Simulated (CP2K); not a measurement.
## Energy of AlN along an even scaling of the cell

System: AlN (F-43m, 2 atoms in the cell).
Method: Kohn-Sham DFT of a periodic cell, LDA, GTH-PADE with UZH-TZVP basis, no spin polarisation (CP2K 2026.2).

The 6 runs differ only in the geometry, by an even scaling of the cell at fixed fractional positions. The structure derives from a Materials Project entry.

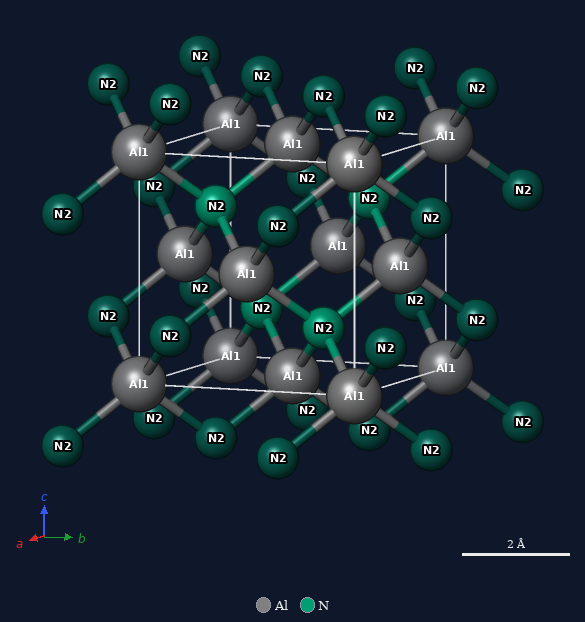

Figure 1. The structure of run 4 (ball-and-stick view of the cell 4 times as large as that of the calculation, set on its symmetry axes, seen slightly off an axis; neighbours outside the cell are drawn fainter; atoms are numbered from 1 in the order of the input).

### Input of run 4
```
&GLOBAL
  PROJECT aln_eos
  RUN_TYPE ENERGY_FORCE
  PRINT_LEVEL LOW
&END GLOBAL
&FORCE_EVAL
  METHOD QS
  STRESS_TENSOR ANALYTICAL
  &DFT
    BASIS_SET_FILE_NAME BASIS_MOLOPT_UZH
    POTENTIAL_FILE_NAME GTH_POTENTIALS
    WFN_RESTART_FILE_NAME previous-RESTART.kp
    &MGRID
      CUTOFF 450
      REL_CUTOFF 60
      NGRIDS 5
    &END MGRID
    &QS
      METHOD GPW
      EPS_DEFAULT 1.0E-10
    &END QS
    &KPOINTS
      SCHEME MONKHORST-PACK 10 10 10
      GAMMA_CENTERED T
      SYMMETRY T
      SYMMETRY_BACKEND SPGLIB
    &END KPOINTS
    &SCF
      SCF_GUESS RESTART
      EPS_SCF 1.0E-6
      MAX_SCF 100
      ADDED_MOS 10
      CHOLESKY OFF
      EPS_EIGVAL 1.0E-7
      &DIAGONALIZATION ON
        ALGORITHM STANDARD
      &END DIAGONALIZATION
      &MIXING ON
        METHOD BROYDEN_MIXING
        ALPHA 0.4
        BETA 1.5
        NBUFFER 8
      &END MIXING
      &SMEAR ON
        METHOD FERMI_DIRAC
        ELECTRONIC_TEMPERATURE [K] 580.226
      &END SMEAR
    &END SCF
    &XC
      &XC_FUNCTIONAL
        &LDA_X
        &END LDA_X
        &LDA_C_PW
        &END LDA_C_PW
      &END XC_FUNCTIONAL
    &END XC
    &PRINT
      &KPOINTS ON
      &END KPOINTS
      &MULLIKEN ON
      &END MULLIKEN
      &MO ON
        ENERGIES T
        OCCUPATION_NUMBERS T
        &EACH
          QS_SCF 0
        &END EACH
        ADD_LAST NUMERIC
      &END MO
    &END PRINT
  &END DFT
  &SUBSYS
    &CELL
      A 3.1090884335 0.0000000000 0.0000000000
      B 1.5545442168 2.6925495660 0.0000000000
      C 1.5545442168 0.8975165220 2.5385600758
      PERIODIC XYZ
    &END CELL
    &COORD
      SCALED
      Al  0.0000000000 0.0000000000 0.0000000000
      N   0.2500000000 0.2500000000 0.2500000000
    &END COORD
    &KIND Al
      BASIS_SET TZVP-MOLOPT-PBE-GTH-q3
      POTENTIAL GTH-PADE-q3
    &END KIND
    &KIND N
      BASIS_SET TZVP-MOLOPT-PBE-GTH-q5
      POTENTIAL GTH-PADE-q5
    &END KIND
    &PRINT
      &ATOMIC_COORDINATES ON
      &END ATOMIC_COORDINATES
      &CELL ON
      &END CELL
    &END PRINT
  &END SUBSYS
  &PRINT
    &FORCES ON
    &END FORCES
    &STRESS_TENSOR ON
    &END STRESS_TENSOR
  &END PRINT
&END FORCE_EVAL
```

Command:
```bash
OMP_NUM_THREADS=2 cp2k.psmp -i aln_eos.inp -o aln_eos.out
```

Run 3 differs from it as follows:
```diff
-      A 3.1090884335 0.0000000000 0.0000000000
-      B 1.5545442168 2.6925495660 0.0000000000
-      C 1.5545442168 0.8975165220 2.5385600758
+      A 3.0679036049 0.0000000000 0.0000000000
+      B 1.5339518025 2.6568824582 0.0000000000
+      C 1.5339518025 0.8856274861 2.5049328040
```

### Results, with one run withheld

```csv
run,volume per atom (Å³),"free energy per atom, from the lowest run given (meV)",pressure (GPa),gap on the mesh (eV)
1,9.792,7.28,8.01,3.28
2,10.001,0.00,3.27,3.27
3,10.209,?,?,?
4,10.626,11.25,−8.46,3.24
5,10.834,24.36,−11.65,3.23
6,11.042,41.52,−14.55,3.22
```

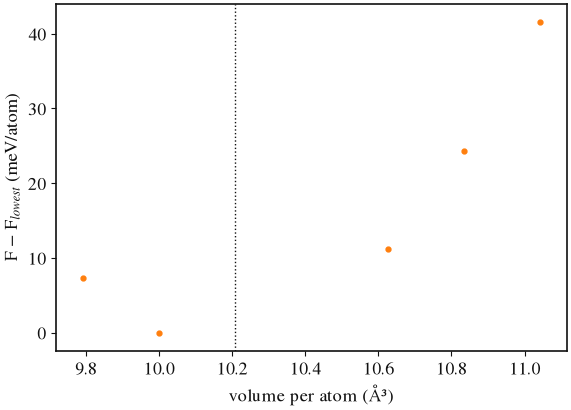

Figure 2. Free energy per atom of the runs given; the dotted line marks run 3.

Estimate the energy of run 3 from the others.

A cubic polynomial in V^(−2/3) (the Birch–Murnaghan form), fitted to the 5 runs given, misses them by at most 0.01 meV per atom. With x = V^(−2/3) − 0.20934 Å⁻², it reads F = 3.2267 − 2487 x + 3.2359e+05 x² − 3.4309e+05 x³ (meV per atom). At run 3 it gives −1.41 meV per atom, and the run itself gives −1.41. The slope of the fit gives a pressure −dF/dV of −1.02 GPa there, and the run prints −1.03 GPa. The fit has its minimum at 10.158 Å³ per atom, where V d²F/dV² gives 204 GPa: the bulk modulus at this level, since symmetry fixes the shape and the positions. The gap on the mesh goes, without turning, from 3.28 eV in run 1 to 3.22 eV in run 6; run 3 has 3.26 eV. These are gaps of this functional on this mesh, which can miss the band edges; they aren't the measured gap.

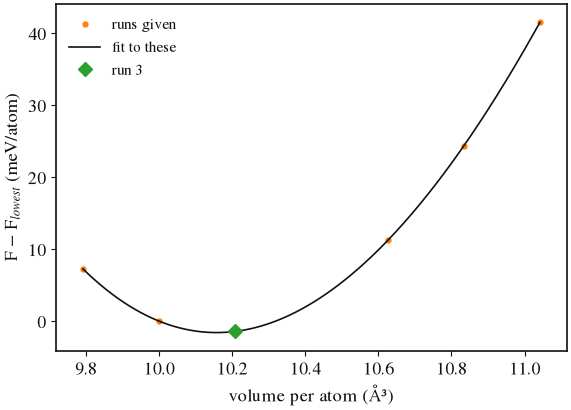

Figure 3. The fit and the withheld run.

### Some lines of the output (run 3)
```
[...]
 MO| Band gap:            0.286951 a.u.          7.808335 eV
 MO| Band gap:            0.297949 a.u.          8.107605 eV
 MO| Band gap:            0.275492 a.u.          7.496522 eV
 MO| Band gap:            0.234600 a.u.          6.383782 eV
 MO| Band gap:            0.204996 a.u.          5.578220 eV
 MO| Band gap:            0.205888 a.u.          5.602489 eV
 MO| Band gap:            0.228369 a.u.          6.214245 eV
 MO| Band gap:            0.258927 a.u.          7.045754 eV
 MO| Band gap:            0.297149 a.u.          8.085843 eV
 MO| Band gap:            0.308605 a.u.          8.397567 eV
 MO| Band gap:            0.287055 a.u.          7.811166 eV
 MO| Band gap:            0.286222 a.u.          7.788495 eV
 MO| Band gap:            0.262382 a.u.          7.139786 eV
 MO| Band gap:            0.241460 a.u.          6.570458 eV
```

Timing: 6 timed runs behind this (LDA single point; inputs of 2 atoms) took 28 to 33 s of wall time each (median 30 s), on 2 threads of Arm Neoverse V2. The hosts were shared with other jobs.
